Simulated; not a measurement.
**HfO2 (P2_1/c): Mg_Hf, q = +1**

One charge state (+1) of a substitutional impurity in HfO2 (P2_1/c), run in a cell of 96 host atoms with 1 Hf taken out and 1 Mg put in.

Method: plane-wave PAW DFT, r2SCAN; relaxation and single points of a defect supercell at fixed charge in a uniform background.

### Step 1. Set-up

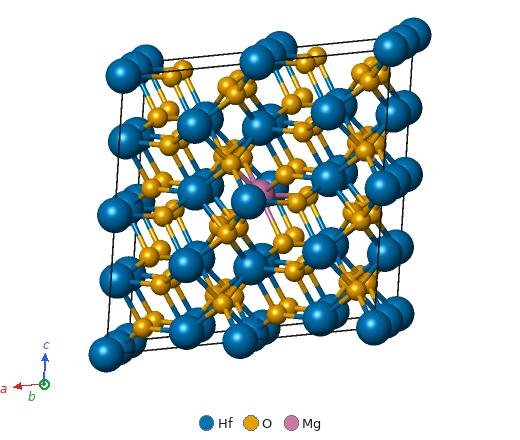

The starting structure, seen from a free direction (hafnium blue, oxygen orange, magnesium pink). Bonds to atoms that aren't drawn are left out. Some periodic images of atoms are drawn too.

The cell holds 96 atoms: 31 Hf, 64 O and 1 Mg. Cell: a = 10.229 Å, b = 10.363 Å, c = 10.593 Å, α = 90.0°, β = 99.5°, γ = 90.0°. It derives from HfO2 (space group P2_1/c). Nearest the centre at fractional (0.638, 0.521, 0.604): Mg88 at 0.00 Å, O93 at 2.04 Å, O22 at 2.05 Å, O68 at 2.14 Å, O84 at 2.14 Å, O91 at 2.16 Å, O53 at 2.24 Å, O90 at 2.25 Å. The cell carries charge +1.

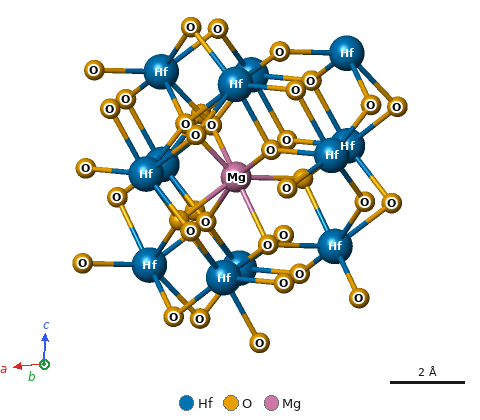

The atoms within 5 Å of the centre.

Known beforehand: the electronic dielectric constant, principal values (4.68, 5.06, 5.10), and the static one, principal values (15.30, 19.46, 21.76), computed on the host (DFPT, PBEsol, on the r2SCAN cell), and a cell off the functional's own equilibrium shifts the ionic part.

The cell's shortest repeat is 10.2 Å.

Spin is on, and the cell's moment is fixed at 3 μB.

### Step 2. Relaxing the atoms, r2SCAN

Each atom starts 0.05 Å or so off its site in a random direction. Forces are taken at one point at (¼, ¼, ¼). The cell holds 1 electron fewer than the neutral one, with a uniform background that keeps it neutral on the whole. The moment is locked at 3 μB to get this spin state; other moments, where tried, are runs of their own.

Contents of qp1_M3.relax/input.yaml:

```yaml
crystal:
  lattice:
    - [5.11472524, 0.0, 0.00439096]
    - [0.0, 5.18131434, 0.0]
    - [-0.8752188, 0.0, 5.22383757]
  atoms:
    - { symbol: Hf, position: [0.27617734, 0.45817284, 0.70826142] }
    - { symbol: Hf, position: [0.72382266, 0.95817284, 0.79173858] }
    - { symbol: Hf, position: [0.72382266, 0.54182716, 0.29173858] }
    - { symbol: Hf, position: [0.27617734, 0.04182716, 0.20826142] }
    - { symbol: O, position: [0.44799697, 0.74237157, 0.97842192] }
    - { symbol: O, position: [0.55200303, 0.24237157, 0.52157808] }
    - { symbol: O, position: [0.55200303, 0.25762843, 0.02157808] }
    - { symbol: O, position: [0.44799697, 0.75762843, 0.47842192] }
    - { symbol: O, position: [0.06994267, 0.33347536, 0.34426322] }
    - { symbol: O, position: [0.93005733, 0.83347536, 0.15573678] }
    - { symbol: O, position: [0.93005733, 0.66652464, 0.65573678] }
    - { symbol: O, position: [0.06994267, 0.16652464, 0.84426322] }
  supercell: [2, 2, 2]
  defects: [{ substitution: { at: 87, symbol: Mg } }]
total_charge: 1
basis:
  ecutwfc: 500
  xc_grid: 2
hamiltonian:
  xc: r2scan
  pseudopotentials: { kind: paw, paw: { folder: soft_1 } }
kpoints:
  mp_grid: { grid: [1, 1, 1], shift: [0.25, 0.25, 0.25] }
magnetization:
  spin_polarized: true
  initial_magnetization: 3
  spin_locking: { lock_magnetization: hard }
scf:
  occupations: { method: fixed }
  max_iter: 100
output:
  forces: true
  charged_corrections:
    epsilon: [[5.04, 0.0, 0.14], [0.0, 5.06, 0.0], [0.14, 0.0, 4.74]]
    static_epsilon: [[21.35, 0.0, 1.58], [0.0, 19.46, 0.0], [1.58, 0.0, 15.71]]
relax:
  f_tol: 0.02
  max_steps: 80
  random_displacement: { amplitude: 0.05, seed: 5968 }
checkpoint:
  write: "../qp1_M3.relax.run"
  compress: false
  write_wavefunctions: true
  write_every: 100000
```

On the command line:

```console
dft run input.yaml --threads 32 --pin off --max-ram 56524MiB --backend cuda --events-out ev --progress --plain --runs-dir out --max-vram 78GiB
```

The program printed:

```text
Warning: This run holds its total moment fixed (magnetization.spin_locking.lock_magnetization: hard) and mixes its density by anderson or broyden (scf.mixing.algorithm, typed or taken by auto). Slabs  [...]
Engine: dft, aarch64-unknown-linux-gnu
[...]
Pseudopotential: Hf, paw, valence charge 26, recommended cutoff 500 eV (meta_gga), soft_1/Hf.paw
Pseudopotential: O, paw, valence charge 6, recommended cutoff 500 eV (meta_gga), soft_1/O.paw
Pseudopotential: Mg, paw, valence charge 10, recommended cutoff 500 eV (meta_gga), soft_1/Mg.paw
Functional definition: r2SCAN
[...]
Crystal: 96 atoms, lattice volume = 1107.655 Å³
Basis set: ecut = 500 eV, 28081 PW (Γ), exchange–correlation on 150×160×160 points (8 copies of the dense FFT grid, shifted against one another)
[...]
Functional: x = r2scan, c = r2scan; τ floored in thin density (d = 2e-4 eV/Å³)
SCF iter   1: F=—  HF=-526280.336837 eV  |F-HF|=—  |Δ(HF+E_count)|=         —  Δρ=5.43e-2 (↑4.56e-2 ↓5.43e-2)  dr2=9.93e1  dr2_τ=1.39e0  dr2_m=1.32e0  M=3.000 μB ∫|m|=3.262 μB  β_m=1.20  ethr=3.10e-3  [...]
[...]
spin=Collinear: Resta preconditioning applied to the charge; magnetization (m = ρ↑ − ρ↓) channel mixes plain (no charge-response kernel on spin).
SCF iter   2: F=—  HF=-526268.161967 eV  |F-HF|=—  |Δ(HF+E_count)|=    1.22e1  Δρ=3.26e-2 (↑3.26e-2 ↓3.26e-2)  dr2=4.22e1  dr2_τ=4.75e-1  dr2_m=3.71e-2  M=3.000 μB ∫|m|=3.453 μB  β_m=1.20  ethr=3.10e- [...]
[...]
SCF 1 converged in 22 iterations: F = -526263.338523 eV  dr2 = 1.67e-6
[...]
SCF 11 converged in 10 iterations: F = -526265.722813 eV  dr2 = 4.61e-8
[...]
SCF 21 converged in 11 iterations: F = -526265.745243 eV  dr2 = 4.51e-7
[...]
SCF 23 converged in 4 iterations: F = -526265.746213 eV  dr2 = 3.89e-8
[...]
```

Elapsed: 66 s, on 1 × NVIDIA GB200 with 32 threads of Arm Neoverse V2, shared host; peak memory 4.1 GiB; 3 min of CPU time.

Relaxation path (22 of 23):

| step | energy less that of the first step (eV) | largest force component (eV/Å) |
| --- | --- | --- |
| 1 | 0.0000 | 2.0131 |
| 2 | -1.5626 | 1.0246 |
| 3 | -2.1630 | 0.6875 |
| 4 | -2.0649 | 0.8149 |
| 5 | -2.3426 | 0.2753 |
| 6 | -2.1871 | 1.1441 |
| 7 | -2.3732 | 0.1939 |
| 8 | -2.3714 | 0.2542 |
| 9 | -2.3801 | 0.1021 |
| 10 | -2.3834 | 0.0330 |
| 11 | -2.3843 | 0.0308 |
| 13 | -2.3861 | 0.0461 |
| 14 | -2.3878 | 0.0791 |
| 15 | -2.3893 | 0.0684 |
| 16 | -2.3951 | 0.0753 |
| 17 | -2.3996 | 0.0991 |
| 18 | -2.4038 | 0.0589 |
| 19 | -2.4026 | 0.1151 |
| 20 | -2.4065 | 0.0431 |
| 21 | -2.4067 | 0.0479 |
| 22 | -2.4077 | 0.0161 |
| 23 | -2.4077 | 0.0161 |

Relaxation steps 4, 6, 8, 19 were tried and not accepted.

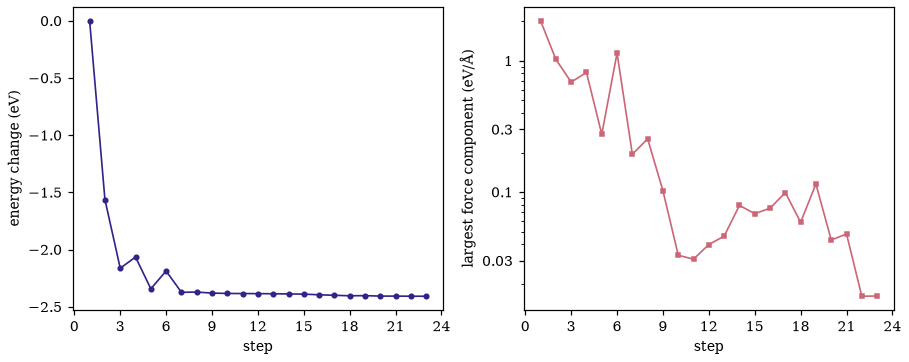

Energy and largest force along the relaxation.

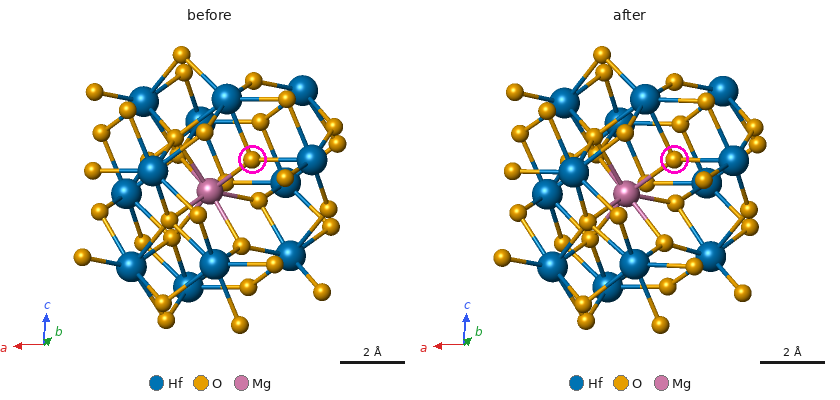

Before and after: the atoms that start within 5 Å of the centre. O93, which moves most, is ringed if it is among them.

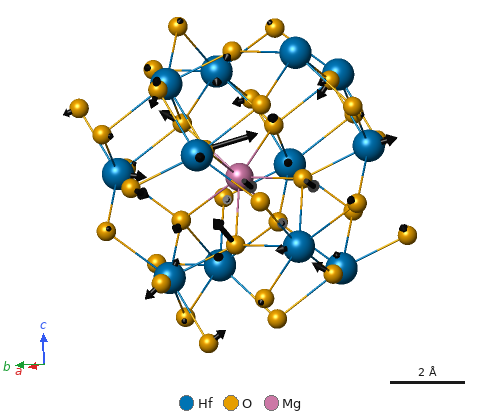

Displacements in the relaxation from the typed sites near the centre, exaggerated, the mean shift taken out; the longest in the cell stands for 0.22 Å.

The atoms that moved most (Å, from the sites as typed, ahead of the random displacement, the mean shift of all atoms taken out):

| atom | dx | dy | dz | length |
| --- | --- | --- | --- | --- |
| O93 | -0.107 | -0.191 | 0.045 | 0.224 |
| O84 | -0.084 | 0.126 | 0.101 | 0.182 |
| Mg88 | 0.093 | -0.099 | -0.043 | 0.142 |
| O22 | 0.091 | -0.102 | -0.036 | 0.141 |
| O46 | 0.034 | -0.082 | -0.031 | 0.094 |
| O90 | 0.031 | 0.067 | 0.050 | 0.089 |
| Hf15 | -0.046 | -0.065 | 0.014 | 0.081 |
| Hf87 | -0.043 | -0.062 | -0.016 | 0.077 |

The largest force component ends at 0.0161 eV/Å, within the tolerance of 0.02 eV/Å. The energy fell by 2.41 eV, counted from the randomly displaced start.

Neighbours of Mg88 at the end:

| atom | distance (Å) |
| --- | --- |
| O22 | 2.055 |
| O68 | 2.124 |
| O93 | 2.129 |
| O53 | 2.155 |
| O84 | 2.164 |
| O91 | 2.181 |
| O90 | 2.366 |
| Hf63 | 3.275 |
| Hf50 | 3.302 |

### Step 3. Levels and charges at this geometry

Defect states can disperse in a cell of this size, so the energy is taken again at a 2×2×2 shifted mesh, on the relaxed structure. This run also reports how far each state near the gap is spread, and the spin density at the nuclei.

The sampling is now a 2×2×2 shifted mesh.

Contents of qp1_M3.point/input.yaml:

```yaml
crystal:
  checkpoint: "../qp1_M3.relax.run"
  host: checkpoint
total_charge: 1
basis:
  ecutwfc: 500
  xc_grid: 2
hamiltonian:
  xc: r2scan
  pseudopotentials: { kind: paw, paw: { folder: soft_1 } }
kpoints:
  mp_grid: { grid: [2, 2, 2], shift: [0.5, 0.5, 0.5] }
magnetization:
  spin_polarized: true
  initial_magnetization: 3
  spin_locking: { lock_magnetization: hard }
scf:
  occupations: { method: fermi_dirac, width: 0.01 }
  max_iter: 100
output:
  forces: true
  eigenvalues: true
  charged_corrections:
    epsilon: [[5.04, 0.0, 0.14], [0.0, 5.06, 0.0], [0.14, 0.0, 4.74]]
    static_epsilon: [[21.35, 0.0, 1.58], [0.0, 19.46, 0.0], [1.58, 0.0, 15.71]]
    defect_position: [0.638089, 0.520914, 0.604131]
  eigenstates: { localisation: true }
  populations: true
  efg: {}
checkpoint:
  read: "../qp1_M3.relax.run"
  write: "../qp1_M3.point.run"
  compress: false
  write_wavefunctions: false
  write_every: 100000
```

The program printed:

```text
[...]
crystal.checkpoint: the structure is that of <dir>, a `relax` run, at its step 23: its result, under r2scan at a charge of 1 e; 96 atoms read, 0 with a starting moment; crystal.structure_sha256 for th [...]
Hf: output.efg is read without spin–orbit coupling, which moves field gradients at and beside such atoms by some per cent and up to a factor of two; PAW files take it under magnetization.noncollinear  [...]
[...]
Crystal: 96 atoms, lattice volume = 1107.655 Å³
Basis set: ecut = 500 eV, 28081 PW (Γ), exchange–correlation on 150×160×160 points (8 copies of the dense FFT grid, shifted against one another)
Bands: 722, of which v1, the nominal top of the filled ones, is band 600 counted from 1 (599 counted from 0)
[...]
k-points: 4 of 8 (time reversal used)
[...]
SCF 1 converged in 10 iterations: F = -526265.749644 eV  dr2 = 5.65e-8
[...]
SCF converged after 10 iterations
[...]
--- Löwdin populations: 96 sites ---
[...]
spilling = 0.002708 (of n_electrons = 1199.000000)
[...]
```

Elapsed: 22 s, on 1 × NVIDIA GB200 with 32 threads; peak memory 5.2 GiB; 4.6 min of CPU time.

Under r2SCAN at a 2×2×2 shifted mesh the largest force component on this structure is 0.02 eV/Å.

From eigenstates.tsv, first k-point; energies on the run's zero. The participation number counts the atoms that a state is spread over, of 96; bands count from 0.

| spin | band | energy (eV) | occupation | participation | largest share on | share |
| --- | --- | --- | --- | --- | --- | --- |
| down | 592 | 11.882 | 1.00 | 45.4 | O21 | 0.05 |
| down | 593 | 11.921 | 1.00 | 36.3 | O21 | 0.06 |
| down | 594 | 11.952 | 1.00 | 36.0 | O90 | 0.10 |
| down | 595 | 11.995 | 1.00 | 29.6 | O84 | 0.12 |
| down | 596 | 12.036 | 1.00 | 29.7 | O84 | 0.11 |
| down | 597 | 12.148 | 1.00 | 21.5 | O35 | 0.08 |
| down | 598 | 12.308 | 0.00 | 19.7 | O94 | 0.06 |
| down | 599 | 12.641 | 0.00 | 4.5 | O22 | 0.41 |
| down | 600 | 12.959 | 0.00 | 4.4 | O93 | 0.41 |
| down | 601 | 17.161 | 0.00 | 56.6 | Hf4 | 0.04 |
| down | 602 | 17.206 | 0.00 | 57.0 | Hf74 | 0.04 |
| up | 595 | 11.809 | 1.00 | 47.2 | O84 | 0.05 |
| up | 596 | 11.854 | 1.00 | 21.0 | O90 | 0.16 |
| up | 597 | 11.881 | 1.00 | 37.0 | O35 | 0.09 |
| up | 598 | 11.921 | 1.00 | 36.3 | O84 | 0.10 |
| up | 599 | 12.050 | 1.00 | 25.0 | O58 | 0.05 |
| up | 600 | 12.121 | 1.00 | 20.9 | O35 | 0.09 |
| up | 601 | 17.162 | 0.00 | 56.4 | Hf4 | 0.04 |
| up | 602 | 17.198 | 0.00 | 55.1 | Hf74 | 0.04 |
| up | 603 | 17.281 | 0.00 | 61.5 | Hf2 | 0.03 |
| up | 604 | 17.433 | 0.00 | 55.1 | Hf85 | 0.04 |
| up | 605 | 17.459 | 0.00 | 60.2 | Hf13 | 0.04 |

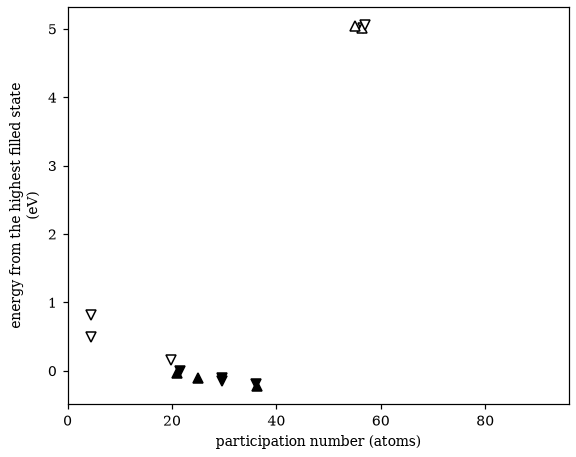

States next to the filling edge at the first k-point: energy against spread. Filled marks are occupied, open marks empty; triangles up and down are the spins.

Under r2SCAN at the first k-point of a 2×2×2 shifted mesh, the highest filled state is spin down, spread over 21 of 96 atoms, and the lowest empty one, 0.16 eV above it, is spin down, spread over 20 of 96 atoms.

The largest moments in the atoms' spheres: O93 0.65, O22 0.62, O84 0.14, O11 0.10, O96 0.09, O59 0.07 μB.

Contact couplings A = (2/3) μ0 ge μB gN μN ρs / (2S h), for each element's most abundant magnetic isotope:

| atom | isotope | distance from the centre (Å) | contact spin density (e/Å³) | A (MHz) |
| --- | --- | --- | --- | --- |
| O93 | 17O | 1.98 | 0.768 | -23.0 |
| O22 | 17O | 2.04 | 0.678 | -20.3 |
| O84 | 17O | 2.12 | 0.243 | -7.3 |
| Hf15 | 177Hf | 3.99 | -0.753 | -6.7 |
| Hf2 | 177Hf | 3.31 | -0.746 | -6.7 |
| Hf39 | 177Hf | 3.95 | -0.735 | -6.6 |
| O11 | 17O | 3.64 | 0.198 | -5.9 |
| Hf85 | 177Hf | 3.42 | -0.596 | -5.3 |
| O96 | 17O | 3.74 | 0.165 | -5.0 |
| O69 | 17O | 3.95 | 0.0844 | -2.5 |

From the caveats of place-levels on the r2SCAN run of this state at a 2×2×2 shifted mesh, each cut to its opening words:

- charge +1 (3 μB): it parts from the run at its places by a charge that spreads by about 2.5 Å along one vector (1.7 Å or more is wide), by its potential at epsilon [[5.04, 0, [...]
- charge +1 (3 μB): a band-filling correction moves a carrier to the host's band edge, which changes its energy by -0.023 eV
- charge +1 (3 μB): its displacements don't fall off away from the defect: farther atoms stand 0.018 Å off the host's places
- charge +1 (3 μB): flagged: stability check not made

### Step 4. Results

```json
{"charge": "+1", "total moment": "3.00 μB, locked in the input", "energy gained in the first finished relaxation of this state as set up": "2.41 eV, from the randomly displaced start", "largest displacement from the ideal sites": "0.22 Å", "neighbours of Mg88": "O 2.06, O 2.12, O 2.13, O 2.15, O 2.16, O 2.18 Å", "move of Mg88 off its site": "0.14 Å", "highest filled state at the first k-point": "spin down, spread over 21 of 96 atoms", "lowest empty state at the first k-point": "0.16 eV above it, spin down, spread over 20 of 96 atoms", "largest moment in an atom's sphere": "0.65 μB on O93; 1 other comes within a tenth of that"}
```

**Reading.** At charge +1 the cell relaxes by 2.41 eV from its start (a figure that depends in part on that start) in its first finished relaxation; after the last one (r2SCAN) atoms stand up to 0.22 Å from the ideal sites; at the first k-point the highest filled state is spread over 21 of 96 atoms and the lowest empty one lies 0.16 eV above it. place-levels (r2SCAN) holds charge +1 at 3 μB (lowest) and 1 μB (0.00 eV over the lowest), and puts (+1/0) at -0.06 eV (with band filling) above the valence top, with a gap of 4.60 eV. The energy fell by 2.408 eV from the randomly displaced start; against the sites as typed, O93 ends farthest off, by 0.22 Å, once the mean shift is taken out. Against a neutral run at the same places, place-levels reads the difference in charge as wide (2.52 Å where it is widest against the cell, wide from 1.75 Å); the carrier so read can be that of either run. Under r2SCAN at a 2×2×2 shifted mesh, the place-levels run that reads this state adds a band-filling term of -0.02 eV, which it does where it finds carriers beyond a band edge of the host. Keep in mind: r2SCAN makes the gap too small and tends to spread out bound carriers; spin–orbit coupling, which can matter with heavy atoms, is left out.

[Logs are printed without paths, hosts, clocks, repeated set-up lines and the standing remarks that a program may print on its own settings, such as how far it seeks lower states.]

[Hosts, paths, dates, database ids (printed as entryN), source tags and the programs' standing remarks are cut or masked in the printed files.]

[A defect's name tells the site on which it was built; relaxed atoms can leave that site.]

[For some hosts the program warned that the k-mesh of the response run may be too coarse for force constants and the static dielectric constant; such warnings are not shown here.]
